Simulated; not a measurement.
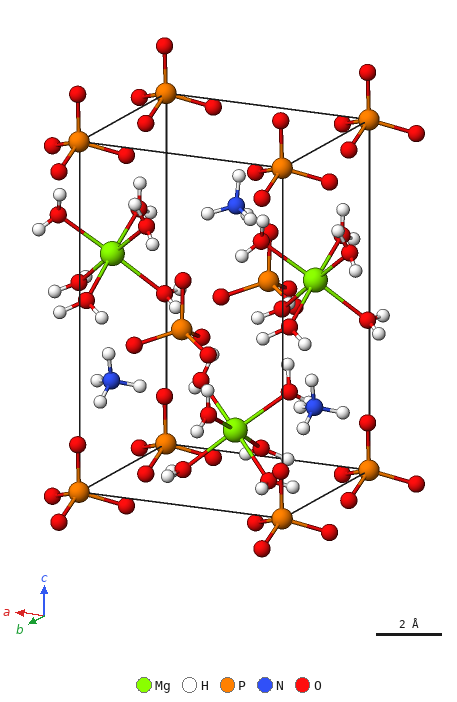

**Figure 1.** The input geometry (ball-and-stick view of the cell of the calculation, seen at an oblique angle). An atom can appear more than once, as a periodic image.

**Single-point calculation, with input and output: MgPH₁₆NO₁₀ (part 1 of 2)**

MgPH₁₆NO₁₀ (Pmn2₁, 58 atoms in the cell), computed with DFT LDA, scalar-relativistic, plane waves, PAW, no spin polarisation.

The structure derives from an entry of the Crystallography Open Database.

### Input file
```yaml
crystal:
  lattice:
    - [6.955, 0.0, 0.0]
    - [0.0, 6.142, 0.0]
    - [0.0, 0.0, 11.218]
  atoms:
    - { symbol: Mg, position: [0.0, 0.6232, 0.6283] }
    - { symbol: Mg, position: [0.5, 0.3768, 0.1283] }
    - { symbol: H, position: [0.0, 0.761, 0.224] }
    - { symbol: H, position: [0.5, 0.239, 0.724] }
    - { symbol: H, position: [0.0, 0.666, 0.348] }
    - { symbol: H, position: [0.5, 0.334, 0.848] }
    - { symbol: H, position: [0.895, 0.551, 0.248] }
    - { symbol: H, position: [0.605, 0.449, 0.748] }
    - { symbol: H, position: [0.105, 0.551, 0.248] }
    - { symbol: H, position: [0.395, 0.449, 0.748] }
    - { symbol: H, position: [0.0, 0.305, 0.785] }
    - { symbol: H, position: [0.5, 0.695, 0.285] }
    - { symbol: H, position: [0.0, 0.184, 0.685] }
    - { symbol: H, position: [0.5, 0.816, 0.185] }
    - { symbol: H, position: [0.897, 0.986, 0.503] }
    - { symbol: H, position: [0.603, 0.014, 0.003] }
    - { symbol: H, position: [0.103, 0.986, 0.503] }
    - { symbol: H, position: [0.397, 0.014, 0.003] }
    - { symbol: H, position: [0.815, 0.795, 0.806] }
    - { symbol: H, position: [0.685, 0.205, 0.306] }
    - { symbol: H, position: [0.185, 0.795, 0.806] }
    - { symbol: H, position: [0.315, 0.205, 0.306] }
    - { symbol: H, position: [0.72, 0.815, 0.702] }
    - { symbol: H, position: [0.78, 0.185, 0.202] }
    - { symbol: H, position: [0.28, 0.815, 0.702] }
    - { symbol: H, position: [0.22, 0.185, 0.202] }
    - { symbol: H, position: [0.768, 0.387, 0.512] }
    - { symbol: H, position: [0.732, 0.613, 0.012] }
    - { symbol: H, position: [0.232, 0.387, 0.512] }
    - { symbol: H, position: [0.268, 0.613, 0.012] }
    - { symbol: H, position: [0.702, 0.59, 0.493] }
    - { symbol: H, position: [0.798, 0.41, 0.993] }
    - { symbol: H, position: [0.298, 0.59, 0.493] }
    - { symbol: H, position: [0.202, 0.41, 0.993] }
    - { symbol: P, position: [0.0, 0.0065, 0.0005] }
    - { symbol: P, position: [0.5, 0.9935, 0.5005] }
    - { symbol: "N", position: [0.0, 0.6341, 0.2673] }
    - { symbol: "N", position: [0.5, 0.3659, 0.7673] }
    - { symbol: O, position: [0.0, 0.022, 0.1378] }
    - { symbol: O, position: [0.5, 0.978, 0.6378] }
    - { symbol: O, position: [0.0, 0.238, 0.9465] }
    - { symbol: O, position: [0.5, 0.762, 0.4465] }
    - { symbol: O, position: [0.8179, 0.8863, 0.9584] }
    - { symbol: O, position: [0.6821, 0.1137, 0.4584] }
    - { symbol: O, position: [0.1821, 0.8863, 0.9584] }
    - { symbol: O, position: [0.3179, 0.1137, 0.4584] }
    - { symbol: O, position: [0.0, 0.3163, 0.7137] }
    - { symbol: O, position: [0.5, 0.6837, 0.2137] }
    - { symbol: O, position: [0.0, 0.9214, 0.5356] }
    - { symbol: O, position: [0.5, 0.0786, 0.0356] }
    - { symbol: O, position: [0.7825, 0.7369, 0.7382] }
    - { symbol: O, position: [0.7175, 0.2631, 0.2382] }
    - { symbol: O, position: [0.2175, 0.7369, 0.7382] }
    - { symbol: O, position: [0.2825, 0.2631, 0.2382] }
    - { symbol: O, position: [0.7892, 0.5147, 0.5148] }
    - { symbol: O, position: [0.7108, 0.4853, 0.0148] }
    - { symbol: O, position: [0.2108, 0.5147, 0.5148] }
    - { symbol: O, position: [0.2892, 0.4853, 0.0148] }
basis:
  ecutwfc: 420
kpoints:
  mp_grid: { grid: [4, 4, 2] }
hamiltonian:
  xc: lda
scf:
  occupations: { method: gaussian, width: 0.1 }
output:
  forces: true
  stress: true
  eigenvalues: true
```

Run on 8 threads of Arm Neoverse V1, 112 GiB of memory available, shared host.

Launched with:
```bash
dft run input.yaml --threads 8 --pin off --max-ram 22528MiB --backend cpu --events-out ev --progress --plain --runs-dir out
```

### Output
```
Engine: dft, aarch64-unknown-linux-gnu
Pseudopotentials: kind: paw
Pseudopotential: Mg, paw, valence charge 10, recommended cutoff 420 eV (normal), Mg.paw
Pseudopotential: H, paw, valence charge 1, recommended cutoff 420 eV (normal), H.paw
Pseudopotential: P, paw, valence charge 5, recommended cutoff 420 eV (normal), P.paw
Pseudopotential: N, paw, valence charge 5, recommended cutoff 420 eV (normal), N.paw
Pseudopotential: O, paw, valence charge 6, recommended cutoff 420 eV (normal), O.paw
Functional definition: SPW92
  exchange = slater_x
  correlation = pw_c
Crystal: 58 atoms, lattice volume = 479.206 Å³
Basis set: ecut = 420 eV, 9407 PW (Γ)
Bands: 154, of which v1, the nominal top of the filled ones, is band 96 counted from 1 (95 counted from 0)
Symmetry: 4 space group operations
Space group: Pmn21 (ITA 31), of the structure as read, at distance tolerance 7.8e-5 Å
k-points: 18 of 32
Non-local potential: Mg, projectors of the file, l = 0: 3, l = 1: 2, l = 2: 1
Non-local potential: H, projectors of the file, l = 0: 2, l = 1: 1
Non-local potential: P, projectors of the file, l = 0: 2, l = 1: 2, l = 2: 2
Non-local potential: N, projectors of the file, l = 0: 2, l = 1: 2, l = 2: 1
Non-local potential: O, projectors of the file, l = 0: 2, l = 1: 2, l = 2: 1
PAW form: soft (Blöchl's): semilocal exchange-correlation on the pseudo side does not see the compensation charge
PAW frozen core: Mg, regenerated for the run's functional, and the local potential with it (the file was generated under x = pbe(κ = 0.804, μ = 0.2195149727645171), c = pbe(β = 0.06672455060314922))
PAW frozen core: P, regenerated for the run's functional, and the local potential with it (the file was generated under x = pbe(κ = 0.804, μ = 0.2195149727645171), c = pbe(β = 0.06672455060314922))
PAW frozen core: N, regenerated for the run's functional, and the local potential with it (the file was generated under x = pbe(κ = 0.804, μ = 0.2195149727645171), c = pbe(β = 0.06672455060314922))
PAW frozen core: O, regenerated for the run's functional, and the local potential with it (the file was generated under x = pbe(κ = 0.804, μ = 0.2195149727645171), c = pbe(β = 0.06672455060314922))
PAW one-centre angular grid: Mg, 110 points (default); XC on 64 Gauss nodes
PAW one-centre angular grid: H, 110 points (default); XC on 64 Gauss nodes
PAW one-centre angular grid: P, 110 points (default); XC on 64 Gauss nodes
PAW one-centre angular grid: N, 110 points (default); XC on 64 Gauss nodes
PAW one-centre angular grid: O, 110 points (default); XC on 64 Gauss nodes
Initial density: superposition of atomic densities (neutral atoms: chi_scale 0, normalization atom), corrected by the library's trained network
Initial wavefunctions: pseudopotential atomic-orbital guess
Functional: x = slater, c = lda
SCF iter   1: F=—  HF=-17603.990166 eV  |F-HF|=—  |Δ(HF+E_count)|=         —  Δρ=1.18e-2  dr2=5.67e-1  ethr=1.77e-3  ⟨swp⟩=7.4  Hψ=14367  notcnv=0  defer=696
preconditioner: auto → Resta (q_TF=auto, 2.343 Å⁻¹)  ε∞=2.4  [insulator: Δε(μ)=3.463 eV  Ē_g=18.895 eV  σ=0.100 eV  W_gap=1.00  n_scr=108 (ndim 8)  ℏωp=22.5 eV  f_vac=0.185  D(μ)=0.00/eV (n_scr^D=0)  ε∞_Penn≈2.4]
SCF iter   2: F=—  HF=-17603.749552 eV  |F-HF|=—  |Δ(HF+E_count)|=   2.41e-1  Δρ=4.33e-3  dr2=4.22e-2  ethr=2.95e-4  ⟨swp⟩=2.9  Hψ=4857  notcnv=0  defer=922
SCF iter   3: F=—  HF=-17603.730951 eV  |F-HF|=—  |Δ(HF+E_count)|=   1.86e-2  Δρ=1.92e-3  dr2=1.26e-2  ethr=2.20e-5  ⟨swp⟩=2.0  Hψ=3177  notcnv=0  defer=156
automatic band count: iteration 3 solves 111 bands in place of 154: the levels show a gap, and the empty bands left out lie too high to hold charge; the band table lists the bands solved (type scf.n_extra_bands for more)
SCF iter   4: F=—  HF=-17603.728226 eV  |F-HF|=—  |Δ(HF+E_count)|=   2.72e-3  Δρ=6.40e-4  dr2=1.51e-3  ethr=6.55e-6  ⟨swp⟩=2.0  Hψ=3517  notcnv=0  defer=156
SCF iter   5: F=—  HF=-17603.727985 eV  |F-HF|=—  |Δ(HF+E_count)|=   2.41e-4  Δρ=1.83e-4  dr2=1.28e-4  ethr=7.89e-7  ⟨swp⟩=3.0  Hψ=3218  notcnv=0  defer=156
SCF iter   6: F=—  HF=-17603.728035 eV  |F-HF|=—  |Δ(HF+E_count)|=   4.99e-5  Δρ=1.06e-4  dr2=4.41e-5  ethr=6.69e-8  ⟨swp⟩=2.9  Hψ=3632  notcnv=0  defer=156
SCF iter   7: F=—  HF=-17603.727834 eV  |F-HF|=—  |Δ(HF+E_count)|=   2.01e-4  Δρ=3.01e-5  dr2=3.57e-6  ethr=2.30e-8  ⟨swp⟩=2.9  Hψ=3300  notcnv=0  defer=156
SCF iter   8: F=—  HF=-17603.727834 eV  |F-HF|=—  |Δ(HF+E_count)|=   7.10e-7  Δρ=7.20e-6  dr2=2.37e-7  ethr=1.86e-9  ⟨swp⟩=2.8  Hψ=3585  notcnv=0  defer=156
SCF iter   9: F=-17603.727834 eV  HF=-17603.727834 eV  |F-HF|=5.07e-9  |Δ(HF+E_count)|=   1.10e-7  Δρ=2.64e-6  dr2=3.48e-8  ethr=5.21e-11  ⟨swp⟩=14.0  Hψ=10027  notcnv=0
SCF 1 converged in 9 iterations: F = -17603.727834 eV  dr2 = 3.48e-8
  greatest PAW one-centre occupation: 1.000 electrons in one spin orbital (limit 2), on the Mg atom at site 1 (counted from 0), in its partial waves of l = 1
```

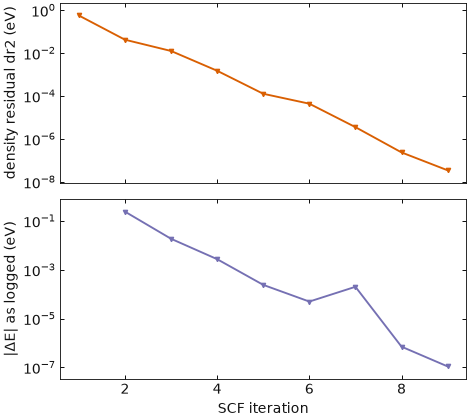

**Figure 2.** Convergence of the self-consistent field: density residual dr2 and size of the energy change against the SCF iteration. The residual falls at every step.

```
SCF converged after 9 iterations
Free energy (F): -17603.727834 eV
Harris-Foulkes:  -17603.727834 eV  (|F-HF|=5.07e-9)
Internal energy: -17603.727834 eV  (E = F + TS)
E sigma→0 (E₀):  -17603.727834 eV
Fermi energy:    3.258149 eV
--- Per-component energies (eV) ---
  E_band       = -2101.937375
  E_kinetic    = 4655.031283
  E_local      = -16418.974609  (includes V_loc(G=0)·N_el)
  E_nonlocal   = 1463.840991
  E_hartree    = 5861.386719
  E_xc         = -2039.701073
  E_vxc        = -2593.733551  (∫ρ·V_xc dr)
  E_paw        = -4870.191786  (= ΣΔE_a)
  E_vpaw       = -930.877255  (= ΣTr[D̂ρ^β])
  E_aug_tail   = 0.001936  (compensation charges beyond the density's cutoff)
  E_ewald      = -6257.755476
  E_core_change = 2.634179  (= ΣΔE_core)
  E_smearing   = -0.000000  (= −TS)
  E_closure    = 0.000000  (closes the sum)
  Σ components = -17603.727834   (vs F -17603.727834, Δ=0.00e0)
--- Forces (eV/Å), atoms counted from 1 ---
  atom   1  Mg     0.00000000    -0.00962955    -0.26102721
  atom   2  Mg     0.00000000     0.00962955    -0.26102721
  atom   3  H      0.00000000     6.63939674    -4.19117250
  atom   4  H      0.00000000    -6.63939674    -4.19117250
  atom   5  H      0.00000000     1.08833679     5.92858110
  atom   6  H      0.00000000    -1.08833679     5.92858110
  atom   7  H     -5.67572537    -3.75841158    -1.40452449
  atom   8  H      5.67572537     3.75841158    -1.40452449
  atom   9  H      5.67572537    -3.75841158    -1.40452449
  atom  10  H     -5.67572537     3.75841158    -1.40452449
  atom  11  H      0.00000000    -1.19620366    16.25978793
  atom  12  H      0.00000000     1.19620366    16.25978793
  atom  13  H      0.00000000    -6.26102668    -3.08860044
  atom  14  H      0.00000000     6.26102668    -3.08860044
  atom  15  H     -5.43327436     2.54911456    -2.27276023
  atom  16  H      5.43327436    -2.54911456    -2.27276023
  atom  17  H      5.43327436     2.54911456    -2.27276023
  atom  18  H     -5.43327436    -2.54911456    -2.27276023
  atom  19  H      1.81471427     3.21475765     7.63318119
  atom  20  H     -1.81471427    -3.21475765     7.63318119
  atom  21  H     -1.81471427     3.21475765     7.63318119
  atom  22  H      1.81471427    -3.21475765     7.63318119
  atom  23  H    -13.25529242    13.95433800   -11.77636518
  atom  24  H     13.25529242   -13.95433800   -11.77636518
  atom  25  H     13.25529242    13.95433800   -11.77636518
  atom  26  H    -13.25529242   -13.95433800   -11.77636518
  atom  27  H     -3.31344015   -16.07283141    -1.03807030
  atom  28  H      3.31344015    16.07283141    -1.03807030
  atom  29  H      3.31344015   -16.07283141    -1.03807030
  atom  30  H     -3.31344015    16.07283141    -1.03807030
  atom  31  H    -12.43415139     9.35518781    -4.97573872
  atom  32  H     12.43415139    -9.35518781    -4.97573872
  atom  33  H     12.43415139     9.35518781    -4.97573872
  atom  34  H    -12.43415139    -9.35518781    -4.97573872
  atom  35  P      0.00000000     0.48169144     0.20872811
  atom  36  P      0.00000000    -0.48169144     0.20872811
  atom  37  N      0.00000000    -0.11487451     0.99805033
  atom  38  N      0.00000000     0.11487451     0.99805033
  atom  39  O      0.00000000    -0.18258360     0.34273651
  atom  40  O      0.00000000     0.18258360     0.34273651
  atom  41  O      0.00000000     0.39049771    -0.13673001
  atom  42  O      0.00000000    -0.39049771    -0.13673001
  atom  43  O     -0.45242276    -0.37392131    -0.29184404
  atom  44  O      0.45242276     0.37392131    -0.29184404
  atom  45  O      0.45242276    -0.37392131    -0.29184404
  atom  46  O     -0.45242276     0.37392131    -0.29184404
  atom  47  O      0.00000000     7.59852868   -13.14901736
  atom  48  O      0.00000000    -7.59852868   -13.14901736
  atom  49  O      0.00000000    -5.13174151     4.70715627
  atom  50  O      0.00000000     5.13174151     4.70715627
  atom  51  O     11.13820767   -17.14122365     4.41553457
  atom  52  O    -11.13820767    17.14122365     4.41553457
  atom  53  O    -11.13820767   -17.14122365     4.41553457
  atom  54  O     11.13820767    17.14122365     4.41553457
  atom  55  O     15.56803607     6.67667275     5.90134084
  atom  56  O    -15.56803607    -6.67667275     5.90134084
  atom  57  O    -15.56803607     6.67667275     5.90134084
```

Timing: the LDA single point behind this (58 atoms in its input) took 27 s of wall time on 8 threads of Arm Neoverse V1. The machine was shared, and the program was a development build.
